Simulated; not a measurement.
**Where P_C puts its levels in the gap of C (Fd-3m)**

Aim: at which Fermi levels does P_C in C (Fd-3m) change its charge? The model is a cell of 128 host atoms with 1 C taken out and 1 P put in.

Method: place-levels on PBEsol runs: charge-transition levels and formation energies with image-charge correction and potential alignment at the atomic sites; PAW set soft_1.

Experimental background.

“Fermi level pinning by defects can explain the large reported carbon 1s binding energy variations in diamond” (2019, arxiv:1902.02958) quotes from earlier work for C, diamond (bulk crystal): band gap (band gap, experimental literature value) 5.5 eV [literature value quoted in passing in the introduction; temperature not stated].

## (1) Starting point

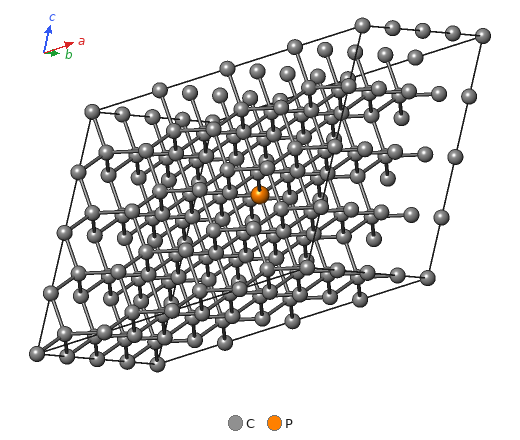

The cell as given, slightly off an axis (carbon grey, phosphorus orange). Bonds to atoms that aren't drawn are left out. Some periodic images of atoms are drawn too.

The cell holds 128 atoms: 127 C and 1 P. Its edges and angles: a = 10.052 Å, b = 10.052 Å, c = 10.052 Å, α = 60.0°, β = 60.0°, γ = 60.0°. It derives from C (space group Fd-3m). Nearest the centre at fractional (0.500, 0.500, 0.500): P85 at 0.00 Å, C86 at 1.54 Å, C54 at 1.54 Å, C78 at 1.54 Å, C84 at 1.54 Å, C53 at 2.51 Å, C55 at 2.51 Å, C83 at 2.51 Å.

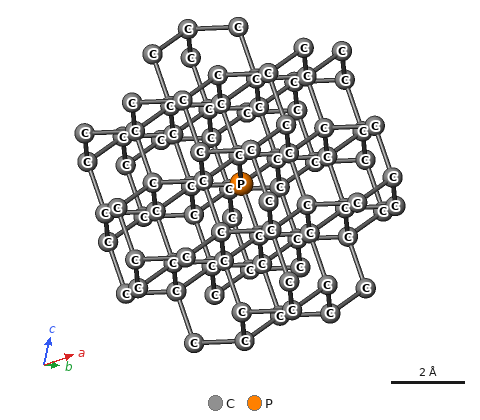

The atoms within 5 Å of the centre.

The host's dielectric constants go in as inputs: 5.87 for the electrons alone, 5.87 with the ions, from a response run on this crystal (DFPT, PBEsol) at that run's own cell.

The cell's shortest repeat is 10.1 Å.

## (2) What was run first

Levels follow from differences of total energies between charge states, each relaxed by itself.

Random displacements of about 0.05 Å break the site symmetry at the start, so that the relaxation can reach a distorted minimum if there is one. Forces are taken at one point at (¼, ¼, ¼). The cell holds 1 electron more than the neutral one, with a uniform background that keeps it neutral on the whole.

The sampling was tested on the host first: at the k-points planned (1x1x1 shifted 0.25 0.25 0.25) its energy lies 0.034 eV an atom from the dense-mesh value, so the final energies take a denser sampling.

One of the inputs; charge, spin and start change from state to state.

File qm1.relax/input.yaml:

```yaml
crystal:
  lattice:
    - [0.0, 1.77688093, 1.77688093]
    - [1.77688093, 0.0, 1.77688093]
    - [1.77688093, 1.77688093, 0.0]
  atoms:
    - { symbol: C, position: [0.0, 0.0, 0.0] }
    - { symbol: C, position: [0.25, 0.25, 0.25] }
  supercell: [4, 4, 4]
  defects: [{ substitution: { at: 84, symbol: P } }]
total_charge: -1
basis:
  ecutwfc: 420
  xc_grid: 2
hamiltonian:
  xc: pbesol
  pseudopotentials: { kind: paw, paw: { folder: soft_1 }, xc_functional: pbe }
kpoints:
  mp_grid: { grid: [1, 1, 1], shift: [0.25, 0.25, 0.25] }
scf:
  occupations: { method: fixed }
  max_iter: 60
output:
  forces: true
  charged_corrections: { epsilon: 5.87, static_epsilon: 5.87 }
relax:
  f_tol: 0.02
  max_steps: 80
  random_displacement: { amplitude: 0.05, seed: 505 }
checkpoint:
  write: "../qm1.relax.run"
  compress: false
  write_wavefunctions: true
  write_every: 100000
```

The run is started by

```
$ dft run input.yaml --threads 4 --pin off --max-ram 7536MiB --backend cpu --events-out ev --progress --plain --runs-dir out
```

The relaxed structure is kept and the sampling changed to a 2×2×2 shifted mesh.

The run of this state that the levels use, under PBEsol:

File qm1.point/input.yaml:

```yaml
crystal:
  checkpoint: "../qm1.relax.run"
  host: checkpoint
total_charge: -1
basis:
  ecutwfc: 420
  xc_grid: 2
hamiltonian:
  xc: pbesol
  pseudopotentials: { kind: paw, paw: { folder: soft_1 }, xc_functional: pbe }
kpoints:
  mp_grid: { grid: [2, 2, 2], shift: [0.5, 0.5, 0.5] }
scf:
  occupations: { method: fermi_dirac, width: 0.01 }
  max_iter: 60
output:
  forces: true
  eigenvalues: true
  charged_corrections:
    epsilon: 5.87
    static_epsilon: 5.87
    defect_position: [0.5, 0.5, 0.5]
  eigenstates: { localisation: true }
  populations: true
  band_densities: [{ bands: [v1, v1] }, { bands: [c1, c1] }]
  write_density: true
  write_potential: true
  volumetric_format: npy
  elf: true
checkpoint:
  read: "../qm1.relax.run"
  write: "../qm1.point.run"
  compress: false
  write_wavefunctions: false
  write_every: 100000
```

Relaxations under PBEsol at one point at (¼, ¼, ¼); times on 4 threads of Arm Neoverse V2, shared host:

```tsv
charge	moment (μB)	occupations	outcome	steps	largest displacement against the far atoms (Å)	time
−1	0	fixed	converged	14	0.18	2.5 min
0	1	fixed	converged	17	0.17	6.6 min
+1	0	fixed	converged	6	0.16	66 s
−1	2	fixed	converged	12	0.18	5.1 min
```

Single points under PBEsol at a 2×2×2 shifted mesh; times on 4 threads of Arm Neoverse V2, shared host:

```tsv
charge	moment (μB)	occupations	outcome	time
−1	0	fermi-dirac	converged	1.7 min
0	1	fermi-dirac	converged	4 min
+1	0	fermi-dirac	converged	1.7 min
−1	2	fermi-dirac	converged	3.8 min
```

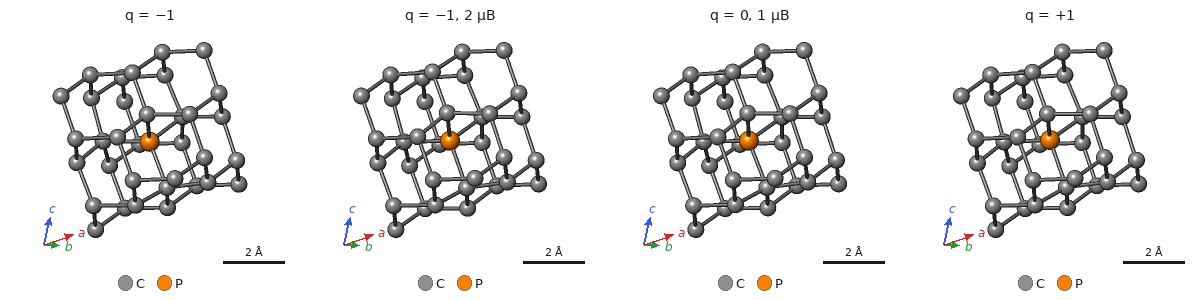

The structures near the centre after relaxation with PBEsol, by charge.

Distances (Å) from P85 to the nearest atoms after relaxation with PBEsol:

```tsv
charge	moment (μB)	1.	2.	3.	4.	5.	6.
−1	0	C 1.68	C 1.68	C 1.69	C 1.76	C 2.46	C 2.46
−1	2	C 1.68	C 1.68	C 1.72	C 1.72	C 2.50	C 2.50
0	1	C 1.69	C 1.69	C 1.69	C 1.73	C 2.49	C 2.49
+1	0	C 1.69	C 1.69	C 1.69	C 1.69	C 2.55	C 2.55
```

## (3) Levels against the band edges, PBEsol

A charged cell interacts with its images and the background, and its potential has another zero than the host's. place-levels removes the first by a point-charge model, screened by the static dielectric constant since the ions have relaxed around the charge, and the second by comparing potentials at atoms far from the defect.

The host is a run of the defect-free crystal in the same cutoffs, grids and k-points, so that basis and sampling errors cancel in part in the differences. The host is run in a cell of 2 atoms on a matching mesh. Its band edges are searched through the zone by a band path, so the gap is smaller than, or equal to, that on the mesh. Chemical potentials are energies per atom of C (diamond) and P (black phosphorus), run with the same functional and cutoff. Carbon is taken as diamond, which semilocal functionals can put about 0.1 eV an atom over graphite.

File levels.point.yaml:

```yaml
host:
  run: host.point.run
states: [qm1.point.run, q0_M1.point.run, qp1.point.run, qm1_M2.point.run]
geometry_from:
  qm1.point.run: qm1.relax.run
  q0_M1.point.run: q0_M1.relax.run
  qp1.point.run: qp1.relax.run
  qm1_M2.point.run: qm1_M2.relax.run
  host.point.run: host.relax.run
chemical_potentials:
  C:
    energy: -246.668769
    dataset: "<sha256 of the dataset>"
  P:
    energy: -740.035429
    dataset: "<sha256 of the dataset>"
epsilon: 5.87
static_epsilon: 5.87
vertical:
  - { from: qm1.point.run, to: qm1.point_neutral.run }
  - { from: qp1.point.run, to: qp1.point_neutral.run }
  - { from: qm1_M2.point.run, to: qm1_M2.point_neutral.run }
```

The run is started by

```
$ dft place-levels levels.point.yaml -- --threads 4 --pin off --max-ram 7536MiB
```

Numbers of over 12 decimals in the logs are rounded to 6 here.

Log:

```text
[... repeated set-up lines and file paths are left out, and long positions are rounded to six places ...]
(+1/0) 3.646 eV above the valence edge, 0.374 eV under the conduction edge
(0/-1) 4.151 eV above the valence edge (+4.414 eV without the band-filling correction), in the conduction band
formation energy of charge +1: +3.054 eV with the Fermi level at the valence edge
formation energy of charge 0: +6.700 eV with the Fermi level at the valence edge
formation energy of charge -1: +10.851 eV with the Fermi level at the valence edge
vertical -1 to 0: no energy, since no alignment is typed
  the change from vertical[0].from (qm1.point.run) to vertical[0].to (qm1.point_neutral.run): by its potential at epsilon 5.87 it stands at 0.511 0.556 0.511, with an rms radius of about 4.1 Å (2.4 2.3 2.4 Å across the planes of the cell's vectors); [...]
vertical +1 to 0: no energy, since no alignment is typed
  the change from vertical[1].from (qp1.point.run) to vertical[1].to (qp1.point_neutral.run): by its potential at epsilon 5.87 it stands at 0.524 0.525 0.524, with an rms radius of about 3.4 Å (1.9 1.9 1.9 Å across the planes of the cell's vectors); [...]
vertical -1 to 0: no energy, since no alignment is typed
  the change from vertical[2].from (qm1_M2.point.run) to vertical[2].to (qm1_M2.point_neutral.run): by its potential at epsilon 5.87 it stands at 0.537 0.502 0.501, with an rms radius of about 4.5 Å (2.6 2.6 2.6 Å across the planes of the cell's vectors); [...]
  edges by pbesol, gap 4.020 eV; the host is sampled to repeats of 20.10 Å
  the defect's cells are sampled to repeats of 20.10 Å, like sampling
  charge +1: -32077.4485 eV with its correction of +0.521 eV, at epsilon 5.87, aligned at sites: +0.1255 eV, mean over 41 atomic sites at or beyond 5.03 Å from the defect at [0.5000, 0.5000, 0.5000], with +0.000000 for the charge's moments and without [...]
  charge 0: +0.000 eV for its dipole among its images, +0.000 omitted
  charge -1: -32042.3212 eV with its correction of +0.093 eV, at epsilon 5.87, aligned at sites: +0.3031 eV, mean over 41 atomic sites at or beyond 5.03 Å from the defect at [0.5000, 0.5000, 0.5000], with +0.000000 for the charge's moments and without [...]
  charge -1: states[3] (qm1_M2.point.run) stands 0.055 eV higher, with a moment of 2.00 μB against 0.00
  states[3] (qm1_M2.point.run): levels filled in part (TS 0.005 eV): its energy is of no whole electron's
  of states[2] (qp1.point.run): how wide its charge is, is not read beside other atoms or cores, and a band state would take no correction. [...]
  of states[0] (qm1.point.run): it parts from the run at its places by a charge that spreads by about 2.4 Å along one vector (1.4 Å or more is wide), by its potential at epsilon 5.87, taken for that of held ions (one typed too small widens it), where the cell [...]
  of states[3] (qm1_M2.point.run): it parts from the run at its places by a charge that spreads by about 2.6 Å along one vector (1.4 Å or more is wide), by its potential at epsilon 5.87, taken for that of held ions (one typed too small widens it), where the [...]
  of vertical[0].from (qm1.point.run): it parts from the run at its places by a charge that spreads by about 2.4 Å along one vector (1.4 Å or more is wide), by its potential at epsilon 5.87, taken for that of held ions (one typed too small widens it), where [...]
  of vertical[1].from (qp1.point.run): it parts from the run at its places by a charge that spreads by about 1.9 Å along one vector (1.4 Å or more is wide), by its potential at epsilon 5.87, taken for that of held ions (one typed too small widens it), where [...]
  vertical[1].to (qp1.point_neutral.run): levels filled in part (TS 0.005 eV): its energy is of no whole electron's
  of vertical[1].to (qp1.point_neutral.run): its moments are held at its close (magnetization.spin_locking), by a field of 0.040 eV a Bohr magneton, and its energy and levels are of the state that this holds: a run that lets them go can end lower
  vertical[2].from (qm1_M2.point.run): levels filled in part (TS 0.005 eV): its energy is of no whole electron's
  of vertical[2].from (qm1_M2.point.run): its moments are held at its close (magnetization.spin_locking), by a field of 0.111 eV a Bohr magneton, and its energy and levels are of the state that this holds: a run that lets them go can end lower; [...]
  vertical[2].to (qm1_M2.point_neutral.run): levels filled in part (TS 0.002 eV): its energy is of no whole electron's
  of vertical[2].to (qm1_M2.point_neutral.run): its moments are held at its close (magnetization.spin_locking), by a field of 0.010 eV a Bohr magneton, and its energy and levels are of the state that this holds: a run that lets them go can end lower
```

Wall time 0.56 s (4 threads of Arm Neoverse V2, shared host).

Levels between the charges placed, in eV above the valence top:

```tsv
	gap (eV)	(+1/0)	(0/−1)
PBEsol	4.02	3.65	4.15
```

Corrections by state:

```tsv
charge	moment (μB)	image terms and alignment (eV)	band filling (eV)	ε used	over the lowest of its charge, as the program ranks them, band filling apart (eV)
+1	0.0	0.521	-	5.87	0.000
0	1.0	0.000	-	-	0.000
−1	0.0	0.093	-0.263	5.87	0.000
−1	2.0	0.077	-	5.87	0.055
```

The charged structures listed were also run neutral, and place-levels reads from each pair, by the potential or the spins, how wide the charge is by which they differ; that can be the carrier of either run.

```tsv
charge	rms radius (Å)	spread where it is widest against the cell (Å)	wide from (Å)	reading
+1	3.4	1.94	1.42	wide
−1	4.1	2.43	1.42	wide
```

The neutral runs of these pairs need not share the spin of the lowest neutral state, and very wide values only mean spread over the cell.

From the program's caveats on the states, each cut to its opening words:

- charge +1: how wide its charge is, is not read beside other atoms or cores, and a band state would take no correction
- charge −1: it parts from the run at its places by a charge that spreads by about 2.4 Å along one vector (1.4 Å or more is wide), by its potential at epsilon 5.87, taken [...]
- charge −1: a band-filling correction moves a carrier to the host's band edge, which changes its energy by -0.263 eV
- charge −1 (2 μB): it parts from the run at its places by a charge that spreads by about 2.6 Å along one vector (1.4 Å or more is wide), by its potential at epsilon 5.87, taken [...]
- charge −1 (2 μB): its moments are held at its close (magnetization.spin_locking), by a field of 0.111 eV a Bohr magneton, and its energy and levels are of the state that this [...]

Chemical potentials of the elements' reference phases, run alike. Formation energy by charge state (elemental references; gap 4.02 eV):

```tsv
charge	at valence top (eV)	at conduction bottom (eV)	correction included (eV)
+1	3.05	7.07	0.52
0	6.70	6.70	0.00
−1	10.85	6.83	-0.17
```

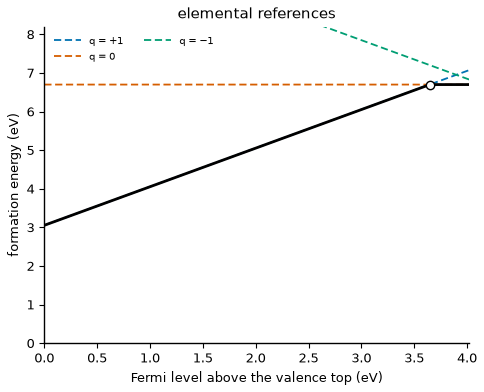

Formation energy against Fermi level; the thick line follows the lowest charge state and circles mark the transition levels.

## (4) The same at the relaxations' own k-points

The relaxations' own energies give the levels at their sampling, for comparison.

File levels.relax_mesh.yaml:

```yaml
host:
  run: host.relax.run
states: [qm1.relax.run, q0_M1.relax.run, qp1.relax.run, qm1_M2.relax.run]
chemical_potentials:
  C:
    energy: -246.668769
    dataset: "<sha256 of the dataset>"
  P:
    energy: -740.035429
    dataset: "<sha256 of the dataset>"
```

The run is started by

```
$ dft place-levels levels.relax_mesh.yaml -- --threads 4 --pin off --max-ram 7536MiB
```

Log:

```text
(+1/0) 3.634 eV above the valence edge, 0.376 eV under the conduction edge
[...]
formation energy of charge +1: +3.145 eV with the Fermi level at the valence edge
formation energy of charge 0: +6.779 eV with the Fermi level at the valence edge
formation energy of charge -1: +10.827 eV with the Fermi level at the valence edge
  edges by pbesol, gap 4.011 eV; the host is sampled to repeats of 10.05 Å
[... the lines on each state left out ...]
```

The job ended after 0.15 s (4 threads).

Levels between neighbouring charges, in eV above the valence top:

```tsv
	gap (eV)	(+1/0)	(0/−1)
one point at (¼, ¼, ¼)	4.01	3.63	4.05
a 2×2×2 shifted mesh	4.02	3.65	4.15
```

Going from one point at (¼, ¼, ¼) to a 2×2×2 shifted mesh moves the levels that carry no band-filling term by up to 0.01 eV and formation energies against the elements by up to 0.09 eV; band-filling terms, which differ between samplings, are in these energies.

## (5) Results

| Property | Result |
| --- | --- |
| gap of the host | 4.02 eV (PBEsol) |
| level (plus 1/0) | 3.65 eV above the valence top |
| level (0/minus 1) | 4.15 eV above the valence top, past the conduction bottom (4.41 eV above the valence top without the band-filling term) |
| lowest of the charges placed, just above the valence top (0.02 eV) | +1 |
| lowest of the charges placed, just below the conduction bottom (0.02 eV) | 0 |
| lowest formation energy at mid-gap of the charges run, elemental references | 5.06 eV |
| standing of these levels | doubtful, see below |

Of the charges placed (−1, 0 and +1), the lowest changes at 3.65 eV (+1/0) above the valence top, in a gap of 4.02 eV. A neutral run at a charged structure lies 0.03 eV below the neutral state placed. Unless it holds a band carrier, charge 0 isn't at its lowest here, and with that energy the steps would read (+1/0) 3.62 eV and (0/−1) 4.18 eV, which can change which charges are lowest. (+1/0) lies nearer to a band edge than the share of the finite-size correction in it (0.52 eV), and that correction holds for a localised charge alone. Charges above +1 were not placed, so these runs say nothing of levels that involve them. States placed: +1 at 0 μB; 0 at 1 μB; −1 at 0 μB and 2 μB. Other spin states or structures, where not listed, weren't placed. The program finds carriers beyond a band edge of the host and adds a band-filling term at charge −1 (-0.26 eV); steps to such a charge show no bound level, and a defect level inside a band would be read the same way. P is taken at its element; compounds, which aren't counted here, bound the chemical potentials and would shift these formation energies. Going from one point at (¼, ¼, ¼) to a 2×2×2 shifted mesh moves the levels that carry no band-filling term by up to 0.01 eV and formation energies against the elements by up to 0.09 eV; band-filling terms, which differ between samplings, are in these energies. Keep in mind: PBEsol makes the gap too small and tends to spread out bound carriers; force components of up to 1.51 eV/Å remain in a run at the final settings.

Computed beside measured:

| quantity | measured | PBEsol |
| --- | --- | --- |
| band gap (least gap of the host) (eV) | 5.5 | 4.02 (-1.48 eV) |

Measured values from arxiv:1902.02958 (2019).

How well it matches: The band gap is off by -1.48 eV: a clear miss. Local and semilocal functionals usually give gaps below the measured ones. Zero-point and thermal motion shift the measured gap.

[Logs are printed without paths, hosts, clocks, repeated set-up lines and the standing remarks that a program may print on its own settings, such as how far it seeks lower states.]

[Hosts, paths, dates, database ids (printed as entryN), source tags and the programs' standing remarks are cut or masked in the printed files.]

[Where a table of states has a column of steps, it counts the stored structures, which are thinned; the runs took as many ionic steps or more.]

[A defect's name tells the site on which it was built; relaxed atoms can leave that site.]

[For some hosts the program warned that the k-mesh of the response run may be too coarse for force constants and the static dielectric constant; such warnings are not shown here.]
